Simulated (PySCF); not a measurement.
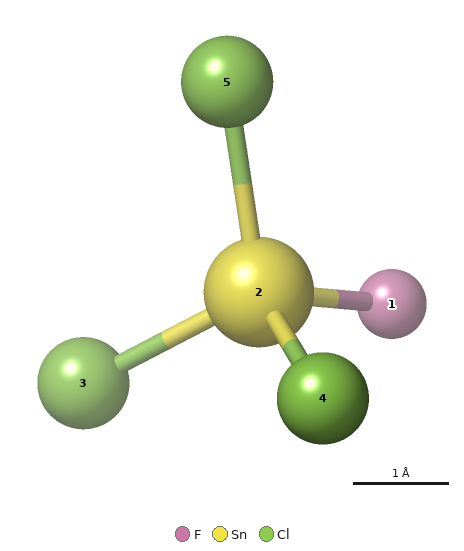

**Figure 1.** The structure (ball-and-stick view, seen at a tilt; atoms are numbered from 1 in the order of the input). Sticks mark near contacts. Bond lengths as drawn: Cl–Sn 2.28 Å and F–Sn 1.89 Å.

## SnCl3F: energy and gradient calculation

The run: energy and gradient calculation of SnCl3F, SMILES [F][Sn]([Cl])([Cl])[Cl]. Method and program: wB97X/3-21G, RKS (PySCF 2.14.0).

The geometry comes from this level: PBE0-D4/def2-TZVP. Figures and captions count atoms from 1; the log counts them from 0 in places.

### The input (run.py)
```python
# [F][Sn]([Cl])([Cl])[Cl]
import pyscf.grad
from pyscf import gto, dft

mol = gto.Mole()
mol.atom = [
    ('F', (-0.364500, -0.145800, 1.881000)),
    ('Sn', (-0.005600, -0.002300, 0.029100)),
    ('Cl', (1.736400, -1.396300, -0.436200)),
    ('Cl', (-1.895500, -0.628100, -1.080500)),
    ('Cl', (0.529300, 2.172500, -0.393500)),
]
mol.charge = 0
mol.basis = '3-21g'
mol.max_memory = 1860
mol.verbose = 4
mol.build()

ks = dft.RKS(mol, xc='wb97x')
ks.grids.level = 5
ks.conv_tol = 1e-10
ks.kernel()
if not ks.converged:
    ks = ks.newton().run(ks.mo_coeff, ks.mo_occ)

energy = ks.e_tot
print(f'total energy: {energy:.8f} hartree')
grad = ks.Gradients().kernel()
dip = ks.dip_moment()
pop, q = ks.mulliken_pop()
```

Hardware: 1 thread of Arm Neoverse V1, 24 GiB of memory available, shared host.

Launch command:
```bash
OMP_NUM_THREADS=1 python run.py
```

### What the program printed
```
PySCF version 2.14.0

[INPUT] num. atoms = 5
[INPUT] num. electrons = 110
[INPUT] charge = 0
[INPUT] spin (= nelec alpha-beta = 2S) = 0
[INPUT] symmetry False subgroup None
[INPUT] Mole.unit = angstrom
[INPUT] Symbol           X                Y                Z      unit          X                Y                Z       unit  Magmom
[INPUT]  1 F     -0.364500000000  -0.145800000000   1.881000000000 AA   -0.688805172404  -0.275522068962   3.554574840307 Bohr   0.0
[INPUT]  2 Sn    -0.005600000000  -0.002300000000   0.029100000000 AA   -0.010582466298  -0.004346370086   0.054991030225 Bohr   0.0
[INPUT]  3 Cl     1.736400000000  -1.396300000000  -0.436200000000 AA    3.281320442695  -2.638624587730  -0.824298535535 Bohr   0.0
[INPUT]  4 Cl    -1.895500000000  -0.628100000000  -1.080500000000 AA   -3.581975869113  -1.186936978839  -2.041849077593 Bohr   0.0
[INPUT]  5 Cl     0.529300000000   2.172500000000  -0.393500000000 AA    1.000232037732   4.105430005618  -0.743607230016 Bohr   0.0

nuclear repulsion = 911.82086274996
number of shells = 39
number of NR pGTOs = 177
number of NR cGTOs = 79
basis = 3-21g
ecp = {}

******** <class 'pyscf.dft.rks.RKS'> ********
method = RKS
initial guess = minao
damping factor = 0
level_shift factor = 0
DIIS = <class 'pyscf.scf.diis.CDIIS'>
diis_start_cycle = 1
diis_space = 8
diis_damp = 0
SCF conv_tol = 1e-10
SCF conv_tol_grad = None
SCF max_cycles = 50
direct_scf = True
direct_scf_tol = 1e-13
XC library pyscf.dft.libxc version 7.0.0
    S. Lehtola, C. Steigemann, M. J.T. Oliveira, and M. A.L. Marques.,  SoftwareX 7, 1–5 (2018)
XC functionals = wb97x
radial grids:
    Treutler-Ahlrichs [JCP 102, 346 (1995); DOI:10.1063/1.469408] (M4) radial grids

becke partition: Becke, JCP 88, 2547 (1988); DOI:10.1063/1.454033
pruning grids: <function nwchem_prune>
grids dens level: 5
symmetrized grids: False
atomic radii adjust function: <function treutler_atomic_radii_adjust>
small_rho_cutoff = 0
Set gradient conv threshold to 1e-05
Initial guess from minao.
tot grids = 220024
init E= -7458.87410137487
  HOMO = -0.467423728997068  LUMO = -0.144139163452986  gap/eV = 8.79702
cycle= 1 E= -7472.17740745317  delta_E= -13.3  |g|= 0.662  |ddm|= 2.43
  HOMO = -0.389067103735673  LUMO = -0.07990543467879  gap/eV = 8.41272
cycle= 2 E= -7472.20268154163  delta_E= -0.0253  |g|= 0.751  |ddm|= 1.59
  HOMO = -0.463694296608133  LUMO = -0.0672768284360723  gap/eV = 10.78707
cycle= 3 E= -7472.28875273733  delta_E= -0.0861  |g|= 0.0731  |ddm|= 0.661
  HOMO = -0.470322623051897  LUMO = -0.0563185759296192  gap/eV = 11.26562
cycle= 4 E= -7472.29015647034  delta_E= -0.0014  |g|= 0.0211  |ddm|= 0.116
  HOMO = -0.46618348434366  LUMO = -0.052275940906219  gap/eV = 11.26300
cycle= 5 E= -7472.2902749972  delta_E= -0.000119  |g|= 0.00255  |ddm|= 0.0287
  HOMO = -0.466330045107615  LUMO = -0.052681101104227  gap/eV = 11.25596
cycle= 6 E= -7472.29028049925  delta_E= -5.5e-06  |g|= 0.000511  |ddm|= 0.00883
  HOMO = -0.466271865129609  LUMO = -0.0525364996653273  gap/eV = 11.25831
cycle= 7 E= -7472.29028079405  delta_E= -2.95e-07  |g|= 0.000146  |ddm|= 0.00205
  HOMO = -0.466278882689586  LUMO = -0.0525337827372598  gap/eV = 11.25858
cycle= 8 E= -7472.29028081256  delta_E= -1.85e-08  |g|= 3.61e-05  |ddm|= 0.000531
  HOMO = -0.466275021685078  LUMO = -0.0525311433369007  gap/eV = 11.25854
cycle= 9 E= -7472.29028081325  delta_E= -6.95e-10  |g|= 3.78e-06  |ddm|= 0.000105
  HOMO = -0.466275274417844  LUMO = -0.0525318574599631  gap/eV = 11.25853
cycle= 10 E= -7472.29028081325  delta_E=    0  |g|= 7.37e-07  |ddm|= 2.05e-05
  HOMO = -0.466275260217528  LUMO = -0.0525318496333012  gap/eV = 11.25853
```

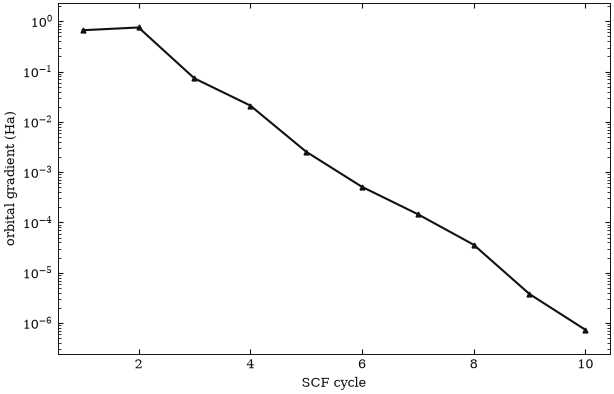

**Figure 2.** Convergence of the self-consistent field: orbital gradient against the SCF cycle. The residual falls almost steadily, with no more than small rises.

```
Extra cycle  E= -7472.29028081328  delta_E= -2.91e-11  |g|= 4.52e-07  |ddm|= 2.73e-06
converged SCF energy = -7472.29028081328
total energy: -7472.29028081 hartree

******** <class 'pyscf.grad.rks.Gradients'> for <class 'pyscf.dft.rks.RKS'> ********
unit = Eh/Bohr
grid_response = False
--------------- RKS gradients ---------------
         x                y                z
0 F     0.0001459689     0.0000421874    -0.0006655879
1 Sn     0.0054516404     0.0021626582    -0.0280412223
2 Cl    -0.0214254016     0.0167797437     0.0072146798
3 Cl     0.0225885427     0.0074783524     0.0150043362
4 Cl    -0.0067794840    -0.0264897719     0.0066915599
----------------------------------------------
Dipole moment(X, Y, Z, Debye):  0.00020, -0.00059,  0.00074
 ** Mulliken pop  **
pop of  0 F 1s            1.98329
pop of  0 F 2s            0.44643
pop of  0 F 3s            1.53039
pop of  0 F 2px           0.86645
pop of  0 F 2py           0.87083
pop of  0 F 2pz           0.73274
pop of  0 F 3px           1.01827
pop of  0 F 3py           1.02284
pop of  0 F 3pz           0.87874
pop of  1 Sn 1s           1.99990
pop of  1 Sn 2s           1.99982
pop of  1 Sn 3s           1.99573
pop of  1 Sn 4s           1.99843
pop of  1 Sn 5s           0.90100
pop of  1 Sn 6s           0.03579
pop of  1 Sn 2px          1.99942
pop of  1 Sn 2py          1.99942
pop of  1 Sn 2pz          1.99940
pop of  1 Sn 3px          1.99789
pop of  1 Sn 3py          1.99789
pop of  1 Sn 3pz          1.99785
pop of  1 Sn 4px          1.98156
pop of  1 Sn 4py          1.98153
pop of  1 Sn 4pz          1.98261
pop of  1 Sn 5px          0.51012
pop of  1 Sn 5py          0.51234
pop of  1 Sn 5pz          0.44216
pop of  1 Sn 6px          0.07034
pop of  1 Sn 6py          0.07043
pop of  1 Sn 6pz          0.06782
pop of  1 Sn 3dxy         1.99924
pop of  1 Sn 3dyz         1.99971
pop of  1 Sn 3dz^2        1.99884
pop of  1 Sn 3dxz         1.99940
pop of  1 Sn 3dx2-y2      1.99930
pop of  1 Sn 4dxy         1.99785
pop of  1 Sn 4dyz         1.99923
pop of  1 Sn 4dz^2        1.99676
pop of  1 Sn 4dxz         1.99858
pop of  1 Sn 4dx2-y2      1.99796
pop of  2 Cl 1s           1.99850
pop of  2 Cl 2s           1.95357
pop of  2 Cl 3s           1.14409
pop of  2 Cl 4s           0.90940
pop of  2 Cl 2px          1.96303
pop of  2 Cl 2py          1.96461
pop of  2 Cl 2pz          1.96733
pop of  2 Cl 3px          0.96931
pop of  2 Cl 3py          1.01340
pop of  2 Cl 3pz          1.08620
pop of  2 Cl 4px          0.74256
pop of  2 Cl 4py          0.78763
pop of  2 Cl 4pz          0.87427
pop of  3 Cl 1s           1.99850
pop of  3 Cl 2s           1.95357
pop of  3 Cl 3s           1.14408
pop of  3 Cl 4s           0.90940
pop of  3 Cl 2px          1.96211
pop of  3 Cl 2py          1.96696
pop of  3 Cl 2pz          1.96589
pop of  3 Cl 3px          0.94363
pop of  3 Cl 3py          1.07898
pop of  3 Cl 3pz          1.04628
pop of  3 Cl 4px          0.71506
pop of  3 Cl 4py          0.85597
pop of  3 Cl 4pz          0.83346
pop of  4 Cl 1s           1.99850
pop of  4 Cl 2s           1.95357
pop of  4 Cl 3s           1.14408
pop of  4 Cl 4s           0.90940
pop of  4 Cl 2px          1.96715
pop of  4 Cl 2py          1.96044
pop of  4 Cl 2pz          1.96738
pop of  4 Cl 3px          1.08400
pop of  4 Cl 3py          0.89729
pop of  4 Cl 3pz          1.08761
pop of  4 Cl 4px          0.86170
pop of  4 Cl 4py          0.66709
pop of  4 Cl 4pz          0.87570
 ** Mulliken atomic charges  **
charge of    0F =     -0.34998
charge of    1Sn =      1.47171
charge of    2Cl =     -0.37390
charge of    3Cl =     -0.37391
charge of    4Cl =     -0.37392
```

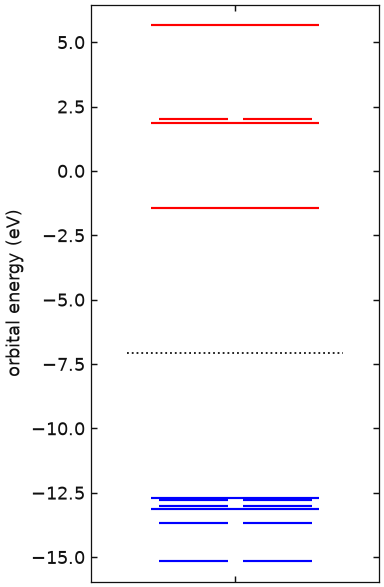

**Figure 3.** Orbital energies near the frontier; the dotted line parts filled from empty levels, and levels within 0.02 eV of each other stand side by side. Highest filled −12.69 eV, lowest empty −1.43 eV, 11.26 eV apart.

### Key numbers

| quantity | value |
| --- | --- |
| outcome | converged |
| total energy | −7472.290281 hartree |
| basis functions | 79 |
| largest force | 1.473 eV/Å |
| HOMO | −12.69 eV |
| LUMO | −1.43 eV |
| dipole moment | 0.00 D |
| wall time | 38 s |
| peak memory | 0.77 GiB |

### Remarks

Further notes kept with the run: no relativistic term for heavy atoms.
